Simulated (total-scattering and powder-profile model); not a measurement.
# Distances between atoms in Sr₂CrFeAsO₃: the function G(r)

Sr₂CrFeAsO₃, tetragonal, space group P4/nmm (No. 129), a = 3.896 Å and c = 15.717 Å (computed by DFT). The reduced pair distribution function G(r) below was computed from this structure for neutrons, with data up to Q = 30 Å⁻¹.

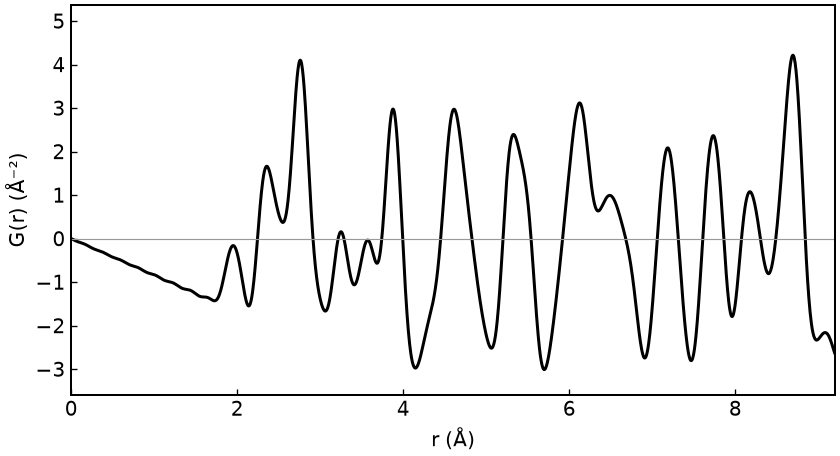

The first peak, at 1.95 Å, comes from Cr–O pairs: in the structure Cr has five O neighbours at 1.89 to 1.97 Å. Next come Fe–As pairs at 2.33 Å. Below the first distance there are no pairs, so G(r) falls along −4πρ₀r, here with ρ₀ = 0.067 atoms/Å³; the ripples on that line and between the peaks come from the cut at Q = 30 Å⁻¹.

```
 pair  distance (Å)  neighbours per first atom
 Cr–O  1.89 to 1.97                          5
Fe–As          2.33                          4
 Sr–O  2.46 to 2.51                        2.5
 Sr–O  2.73 to 2.77                          4
Fe–Fe          2.75                          4
  O–O          2.75                        2.7
  O–O          2.92                        2.7
```
